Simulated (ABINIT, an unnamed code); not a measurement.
## AlHO2 (Pnnm): changed settings of a GW run in ABINIT

What do changed inputs do to GW on AlHO2 (Pnnm)?

Program: ABINIT 10.8.3. Level of theory: LDA and many-body steps on it, plane waves. Results are calculated unless marked as measured.

**1. The starting structure**

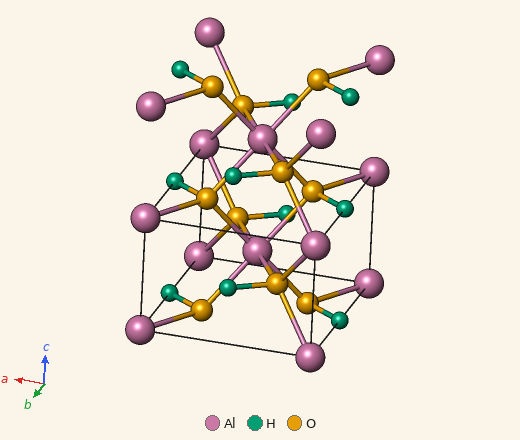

Start, viewed from a free direction; aluminium pink, hydrogen teal, oxygen orange. 1×1×2 cells are drawn. Some periodic images of atoms are drawn too.

The cell and positions are those that the Materials Project relaxed with its own functionals (PBE, PBE+U or r2SCAN), kept fixed.

**2. Screening, 2×2×4 mesh, 53 bands, screening to 114.3 eV**

This step: ABINIT 10.8.3; RPA screening on LDA, plane waves, norm-conserving pseudopotentials.

The RPA dielectric matrix is built and inverted for each q.

Input file run.abi:

```
acell 3*1.0 Angstrom
rprim 
  4.186247000000 0.000000000000 0.000000000000
  0.000000000000 4.734166000000 0.000000000000
  0.000000000000 0.000000000000 2.862746000000
ntypat 3
znucl 13 1 8
natom 8
typat 1 1 2 2 3 3 3 3
xred 
  0.500000000000 0.500000000000 0.500000000000
  0.000000000000 -0.000000000000 0.000000000000
  0.500000000000 -0.000000000000 0.500000000000
  0.000000000000 0.500000000000 0.000000000000
  0.739083000000 0.145168000000 0.500000000000
  0.260917000000 0.854832000000 0.500000000000
  0.760917000000 0.645168000000 0.000000000000
  0.239083000000 0.354832000000 0.000000000000
pp_dirpath "pseudos"
pseudos "Al.upf, H.upf, O.upf"
ecut 36
ngkpt 2 2 4
nshiftk 1
shiftk 0 0 0
kptopt 1
chksymbreak 0
istwfk *1
occopt 1
irdwfk 1
optdriver 3
nband 53
ecuteps 4.2
inclvkb 2
awtr 1
symchi 1
indata_prefix "in"
outdata_prefix "out"
tmpdata_prefix "tmp"
```

On the command line:

```
$ OMP_NUM_THREADS=1 mpirun -n 4 abinit run.abi > log
```

The program printed:

```text
.Version 10.8.3 of ABINIT. v10.8.2 released Aug 2026.

 Symmetries : space group Pn n m (# 58); Bravais oP (primitive ortho.)
[... echo of the input left out ...]
== DATASET  1 ==================================================================
-   mpi_nproc: 4, omp_nthreads: 1 (-1 if OMP is not activated)

--- !DatasetInfo
iteration_state: {dtset: 1, }
dimensions: {natom: 8, nkpt: 12, mband: 53, nsppol: 1, nspinor: 1, nspden: 1, mpw: 3976, }
cutoff_energies: {ecut:  36.0, pawecutdg:  -1.0, }
electrons: {nelect:   3.20000000E+01, charge:   0.00000000E+00, occopt:   1.00000000E+00, tsmear:   1.00000000E-02, }

 SCREENING: Calculation of the susceptibility and dielectric matrices

 Based on a program developped by R.W. Godby, V. Olevano, G. Onida, and L. Reining.
 Incorporated in ABINIT by V. Olevano, G.-M. Rignanese, and M. Torrent.
.Using double precision arithmetic ; gwpc =  8

[... cell and pseudopotentials left out ...]
--------------------------------------------------------------------------------

 ==== K-mesh for the wavefunctions ====
 Number of points in the irreducible wedge :    12
[... list of points left out ...]
 Together with  8 symmetry operations and time-reversal symmetry
 yields    16 points in the full Brillouin Zone.

 ==== Q-mesh for the screening function ====
 Number of points in the irreducible wedge :    12
[... list of points left out ...]
 Together with  8 symmetry operations and time-reversal symmetry
 yields    16 points in the full Brillouin Zone.

 setmesh: FFT mesh size selected  =    30x   36x   20
          total number of points  =        21600

 vcoul_init : cutoff-mode = AUXILIARY_FUNCTION
 q-points for optical limit:   1
     1)      0.000010    0.000020    0.000030

- screening: taking advantage of time-reversal symmetry
- Maximum band index for partially occupied states nbvw = 16
- Remaining bands to be divided among processors   nbcw = 37
- Number of bands treated by each node ~9

 Number of electrons calculated from density =   32.0000; Expected =   32.0000
 average of density, n =  0.083580
 r_s =    1.4188
 omega_plasma =   27.8873 [eV]

 calculating chi0 at frequencies [eV] :
  1    0.000000E+00    0.000000E+00
  2    0.000000E+00    2.788732E+01

--------------------------------------------------------------------------------
  q-point number  1        q = ( 0.000000, 0.000000, 0.000000) [r.l.u.]
--------------------------------------------------------------------------------
[... chi0 elements left out ...]
 For q-point:  0.000010 0.000020 0.000030
  dielectric constant =   3.0618
  dielectric constant without local fields =   3.2675

  Average fulfillment of the sum rule on Im[epsilon] for q-point    1 :     39.00  [%]
[... wings left out ...]
  q-point number  2        q = ( 0.500000, 0.000000, 0.000000) [r.l.u.]
--------------------------------------------------------------------------------
[... chi0 elements left out ...]
  Average fulfillment of the sum rule on Im[epsilon] for q-point    2 :     51.30  [%]

 [... 10 further q-points ...]
```

The job ended after 13 s (4 MPI ranks of Arm Neoverse V2, shared host; peak memory 0.91 GiB).

This step gave:

* ε∞ with local fields, on this mesh, along the program's q direction: 3.062
* the same without local fields: 3.268
* plasma frequency: 27.89 eV
* plane waves in the screening matrix: 163

Local fields lower ε∞ by 6 %. On a Γ-centred mesh this coarse the value itself is usually too large, while a short band sum pulls it down.

**3. Base**

The self-energy is evaluated for the states that the input lists, and the levels follow from it, in one-shot runs by the linearised quasiparticle equation.

This step: G0W0 on LDA, plane waves, norm-conserving pseudopotentials.

Changes to run.abi since step 2:

```diff
@@ -29,8 +29,15 @@
 irdwfk 1
-optdriver 3
+optdriver 4
 nband 53
+gwcalctyp 0
+ecutsigx 36
+symsigma 1
+nkptgw 1
+kptgw 
+  0.0000000000 0.0000000000 0.0000000000
+bdgw 
+  15 18
 ecuteps 4.2
-inclvkb 2
-awtr 1
-symchi 1
+irdscr 1
+ppmodel 1
 indata_prefix "in"
```

The program printed:

```text
.Version 10.8.3 of ABINIT. v10.8.2 released Aug 2026.

 Symmetries : space group Pn n m (# 58); Bravais oP (primitive ortho.)
[... echo of the input left out ...]
== DATASET  1 ==================================================================
-   mpi_nproc: 4, omp_nthreads: 1 (-1 if OMP is not activated)

--- !DatasetInfo
iteration_state: {dtset: 1, }
dimensions: {natom: 8, nkpt: 12, mband: 53, nsppol: 1, nspinor: 1, nspden: 1, mpw: 3976, }
cutoff_energies: {ecut:  36.0, pawecutdg:  -1.0, }
electrons: {nelect:   3.20000000E+01, charge:   0.00000000E+00, occopt:   1.00000000E+00, tsmear:   1.00000000E-02, }

 SIGMA: Calculation of the GW corrections

 Based on a program developped by R.W. Godby, V. Olevano, G. Onida, and L. Reining.
 Incorporated in ABINIT by V. Olevano, G.-M. Rignanese, and M. Torrent.
.Using double precision arithmetic ; gwpc =  8

[... cell and pseudopotentials left out ...]
--------------------------------------------------------------------------------

 ==== K-mesh for the wavefunctions ====
 Number of points in the irreducible wedge :    12
[... list of points left out ...]
 Together with  8 symmetry operations and time-reversal symmetry
 yields    16 points in the full Brillouin Zone.

 ==== Q-mesh for screening function ====
 Number of points in the irreducible wedge :    12
[... list of points left out ...]
 Together with  8 symmetry operations and time-reversal symmetry
 yields    16 points in the full Brillouin Zone.

 vcoul_init : cutoff-mode = AUXILIARY_FUNCTION
 q-points for optical limit:   1
     1)      0.000010    0.000020    0.000030
 setmesh: FFT mesh size selected  =    48x   54x   32
          total number of points  =        82944

 Number of electrons calculated from density =   32.0000; Expected =   32.0000
 average of density, n =  0.083580
 r_s =    1.4188
 omega_plasma =   27.8873 [eV]

 === KS Band Gaps ===
  >>>> For spin  1
   Minimum direct gap =   5.9000 [eV], located at k-point      :   0.0000  0.0000  0.0000
   Fundamental gap    =   5.9000 [eV], Top of valence bands at :   0.0000  0.0000  0.0000
                                       Bottom of conduction at :   0.0000  0.0000  0.0000
 SIGMA fundamental parameters:
 PLASMON POLE MODEL  1
 number of plane-waves for SigmaX                 3947
 number of plane-waves for SigmaC and W            163
 number of plane-waves for wavefunctions          3947
 number of bands                                    53
 number of independent spin polarizations            1
 number of spinorial components                      1
 number of k-points in IBZ                          12
 number of q-points in IBZ                          12
 number of symmetry operations                       8
 number of k-points in BZ                           16
 number of q-points in BZ                           16
 number of frequencies for dSigma/dE                 9
 frequency step for dSigma/dE [eV]                0.25
 number of omega for Sigma on real axis              0
 max omega for Sigma on real axis  [eV]           0.00
 zcut for avoiding poles [eV]                     0.10

 EPSILON^-1 parameters (SCR file):
 dimension of the eps^-1 matrix on file            163
 dimension of the eps^-1 matrix used               163
 number of plane-waves for wavefunctions          3947
 number of bands                                    53
 number of q-points in IBZ                          12
 number of frequencies                               2
 number of real frequencies                          1
 number of imag frequencies                          1

 matrix elements of self-energy operator (all in [eV])

 Perturbative Calculation

--- !SelfEnergy_ee
iteration_state: {dtset: 1, }
kpoint     : [   0.000,    0.000,    0.000, ]
spin       : 1
KS_gap     :    5.900
QP_gap     :    8.306
Delta_QP_KS:    2.406
data: !SigmaeeData |
     Band     E0 <VxcDFT>   SigX SigC(E0)      Z dSigC/dE  Sig(E)    E-E0       E
       15   4.397 -20.446 -25.821   4.590   0.818  -0.222 -21.088  -0.643   3.755
       16   4.444 -20.694 -25.955   4.513   0.819  -0.220 -21.307  -0.613   3.831
       17  10.344 -14.137  -8.926  -3.112   0.855  -0.170 -12.343   1.794  12.138
       18  13.181 -10.275  -4.623  -3.403   0.871  -0.148  -8.315   1.960  15.141

== END DATASET(S) ==============================================================
================================================================================

 -outvars: echo values of variables after computation  --------
           etotal      0.0000000000E+00
            nband          53
             nkpt          12
          spgroup          58
 [... the other variables as echoed above ...]

 Calculation completed.
```

Wall time 3.2 s (4 MPI ranks); peak memory 0.59 GiB.

This step gave:

```yaml
g0w0_gap_on_the_points_computed: 8.307 eV
starting_gap_on_the_mesh: 5.900 eV
k_of_the_valence_top: 0, 0, 0
k_of_the_conduction_bottom: 0, 0, 0
z_at_the_valence_top: 0.819
z_at_the_conduction_bottom: 0.855
least_direct_g0w0_gap_on_the_computed_points: 8.307 eV
```

The gap on the mesh goes from 5.90 eV to 8.31 eV, a correction of +2.41 eV.

**4. Smaller part of the screening matrix**

Changes to run.abi since step 3:

```diff
@@ -39,3 +39,3 @@
   15 18
-ecuteps 4.2
+ecuteps 2.1
 irdscr 1
```

The program printed:

```text
.Version 10.8.3 of ABINIT. v10.8.2 released Aug 2026.

 Symmetries : space group Pn n m (# 58); Bravais oP (primitive ortho.)
[... echo of the input left out ...]
== DATASET  1 ==================================================================
-   mpi_nproc: 4, omp_nthreads: 1 (-1 if OMP is not activated)

--- !DatasetInfo
iteration_state: {dtset: 1, }
dimensions: {natom: 8, nkpt: 12, mband: 53, nsppol: 1, nspinor: 1, nspden: 1, mpw: 3976, }
cutoff_energies: {ecut:  36.0, pawecutdg:  -1.0, }
electrons: {nelect:   3.20000000E+01, charge:   0.00000000E+00, occopt:   1.00000000E+00, tsmear:   1.00000000E-02, }

 SIGMA: Calculation of the GW corrections

 Based on a program developped by R.W. Godby, V. Olevano, G. Onida, and L. Reining.
 Incorporated in ABINIT by V. Olevano, G.-M. Rignanese, and M. Torrent.
.Using double precision arithmetic ; gwpc =  8

[... cell and pseudopotentials left out ...]
--------------------------------------------------------------------------------

 ==== K-mesh for the wavefunctions ====
 Number of points in the irreducible wedge :    12
[... list of points left out ...]
 Together with  8 symmetry operations and time-reversal symmetry
 yields    16 points in the full Brillouin Zone.

 ==== Q-mesh for screening function ====
 Number of points in the irreducible wedge :    12
[... list of points left out ...]
 Together with  8 symmetry operations and time-reversal symmetry
 yields    16 points in the full Brillouin Zone.

 vcoul_init : cutoff-mode = AUXILIARY_FUNCTION
 q-points for optical limit:   1
     1)      0.000010    0.000020    0.000030
 setmesh: FFT mesh size selected  =    48x   54x   32
          total number of points  =        82944

 Number of electrons calculated from density =   32.0000; Expected =   32.0000
[...]
number of k-points in IBZ                          12
 number of q-points in IBZ                          12
 number of symmetry operations                       8
 number of k-points in BZ                           16
 number of q-points in BZ                           16
 number of frequencies for dSigma/dE                 9
 frequency step for dSigma/dE [eV]                0.25
 number of omega for Sigma on real axis              0
 max omega for Sigma on real axis  [eV]           0.00
 zcut for avoiding poles [eV]                     0.10

 EPSILON^-1 parameters (SCR file):
 dimension of the eps^-1 matrix on file            163
 dimension of the eps^-1 matrix used                55
 number of plane-waves for wavefunctions          3947
 number of bands                                    53
 number of q-points in IBZ                          12
 number of frequencies                               2
 number of real frequencies                          1
 number of imag frequencies                          1

 matrix elements of self-energy operator (all in [eV])

 Perturbative Calculation

--- !SelfEnergy_ee
iteration_state: {dtset: 1, }
kpoint     : [   0.000,    0.000,    0.000, ]
spin       : 1
KS_gap     :    5.900
QP_gap     :    8.426
Delta_QP_KS:    2.526
data: !SigmaeeData |
     Band     E0 <VxcDFT>   SigX SigC(E0)      Z dSigC/dE  Sig(E)    E-E0       E
       15   4.397 -20.446 -25.821   4.154   0.838  -0.193 -21.470  -1.024   3.373
       16   4.444 -20.694 -25.955   4.152   0.839  -0.192 -21.625  -0.930   3.513
       17  10.344 -14.137  -8.926  -3.365   0.865  -0.157 -12.541   1.595  11.939
       18  13.181 -10.275  -4.623  -3.400   0.874  -0.145  -8.307   1.968  15.149

== END DATASET(S) ==============================================================
================================================================================

 -outvars: echo values of variables after computation  --------
           etotal      0.0000000000E+00
            nband          53
             nkpt          12
          spgroup          58
 [... the other variables as echoed above ...]

 Calculation completed.
```

The job ended after 2.6 s (4 MPI ranks; peak memory 0.16 GiB).

Numbers from this step:

- G0W0 gap on the points computed: 8.426 eV
- starting gap on the mesh: 5.900 eV
- k of the valence top: 0, 0, 0
- k of the conduction bottom: 0, 0, 0
- Z at the valence top: 0.839
- Z at the conduction bottom: 0.865
- least direct G0W0 gap on the computed points: 8.426 eV

**5. A keyword of another program**

Changes to run.abi since step 4:

```diff
@@ -39,5 +39,6 @@
   15 18
-ecuteps 2.1
+ecuteps 4.2
 irdscr 1
 ppmodel 1
+ENCUTGW 100
 indata_prefix "in"
```

The program printed:

```text
.Version 10.8.3 of ABINIT. v10.8.2 released Aug 2026.

 Symmetries : space group Pn n m (# 58); Bravais oP (primitive ortho.)
================================================================================
 Values of the parameters that define the memory need of the present run
     intxc =       0    ionmov =       0      iscf =       7    lmnmax =       6
     lnmax =       6     mgfft =      50  mpssoang =       3    mqgrid =    3001
     natom =       8  nloc_mem =       1    nspden =       1   nspinor =       1
    nsppol =       1      nsym =       8    n1xccc =    2501    ntypat =       3
    occopt =       1   xclevel =       1
-    mband =          53        mffmem =           1         mkmem =           3
       mpw =        3976          nfft =       67500          nkpt =          12
================================================================================
  Rough estimation (10% accuracy) of disk space for files :
================================================================================

--------------------------------------------------------------------------------
------------- Echo of variables that govern the present computation ------------
--------------------------------------------------------------------------------
 -outvars: echo values of preprocessed input variables --------
            acell      1.8897261259E+00  1.8897261259E+00  1.8897261259E+00 Bohr

             bdgw          15      18
      chksymbreak           0
             ecut      3.60000000E+01 Hartree
          ecuteps      4.20000000E+00 Hartree
         ecutsigx      3.60000000E+01 Hartree
          ecutwfn      3.60000000E+01 Hartree
-          fftalg         312
           irdscr           1
           irdwfk           1

              ixc       -1012
[...]
2.000000  2.000000  2.000000  2.000000  2.000000  2.000000
                       2.000000  2.000000  2.000000  2.000000  0.000000  0.000000
                       0.000000  0.000000  0.000000  0.000000  0.000000  0.000000
                       0.000000  0.000000  0.000000  0.000000  0.000000  0.000000
                       0.000000  0.000000  0.000000  0.000000  0.000000  0.000000
                       0.000000  0.000000  0.000000  0.000000  0.000000  0.000000
                       0.000000  0.000000  0.000000  0.000000  0.000000  0.000000
                       0.000000  0.000000  0.000000  0.000000  0.000000
        optdriver           4
            rprim      4.1862470000E+00  0.0000000000E+00  0.0000000000E+00
[...]
spgroup          58

             xred      5.0000000000E-01  5.0000000000E-01  5.0000000000E-01
[...]
7.6091700000E-01  6.4516800000E-01  0.0000000000E+00
                       2.3908300000E-01  3.5483200000E-01  0.0000000000E+00
            znucl       13.00000    1.00000    8.00000

================================================================================

 chkinp: Checking input parameters for consistency.

--- !ERROR
message: |
    Found token: `ENCUTGW` in the input file.
    This name is not one of the registered input variable names (see
    Action: check your input file. Perhaps you mistyped the input variable,
    or specified "img", although this was not permitted for this input variable.

--- !ERROR
message: |
    Found token: `ENCUTGW` in the input file.
    This name is not one of the registered input variable names (see
    Action: check your input file. Perhaps you mistyped the input variable,
    or specified "img", although this was not permitted for this input variable.

--- from the log ---
Found token: `ENCUTGW` in the input file.
    This name is not one of the registered input variable names (see
    Action: check your input file. Perhaps you mistyped the input variable,
    or specified "img", although this was not permitted for this input variable.
```

Elapsed: 0.74 s, on 4 MPI ranks; peak memory 0.05 GiB.

The run stopped with an error after 0.74 s.

The program's words: Found token: `ENCUTGW` in the input file. This name is not one of the registered input variable names (see Action: check your input file. Perhaps you mistyped the input variable, or specified "img", although this was not permitted for this input variable.

The fault put into this input: a keyword of another program.

**6. Side by side**

Times are wall times on 4 MPI ranks of Arm Neoverse V2, shared host, good to a factor of about two. A run's time includes the screening step that it read.

```csv
run,mesh,bands,screening cutoff (eV),DFT gap (eV),gap on the mesh (eV),direct (eV),ε∞ used,time
base,2×2×4,53,114.3,5.900,8.307,8.307,3.06,17 s
smaller part of the screening matrix,2×2×4,53,57.1,5.900,8.426,8.426,3.06,16 s
```

**7. What came out**

| Property | Result |
| --- | --- |
| base | 8.307 eV |
| smaller part of the screening matrix | 8.426 eV |
| known limits | not at the basis limit; coarse k mesh |

In words: Smaller part of the screening matrix: +0.119 eV against base (keys changed: ecuteps). Bands and cutoff are finite, so the gap is not at the basis limit. The miss can reach some tenths of an eV and take either sign; the mesh is an error of its own. In the G0W0 runs levels were corrected at 1 k point alone, so a gap called «on the mesh» is the least over those, and an edge elsewhere would be missed. The 2×2×4 mesh is coarse for this cell, which bears on the long-range parts of exchange and screening.

[Paths, hosts, dates, memory and timing lines, banners, echoed tables and standing remarks are left out of the program output.]

[Logs are printed without paths, hosts, clocks, repeated set-up lines and the standing remarks that a program may print on its own settings, such as how far it seeks lower states.]

[Runs of the session that timed out or met a known fault of the program may be left out.]

[Hosts, paths, dates, database ids (printed as entryN), source tags and the programs' standing remarks are cut or masked in the printed files.]

[G0W0 gaps are taken among the corrected bands and points alone; a level outside them can change the order at an edge.]

[Where the unnamed code stands beside ABINIT at settings called matched, ABINIT's density can come from a denser mesh and the files from another edition; pairs whose starting gaps differed by over 0.03 eV were left out, so agreement reads better than it is.]
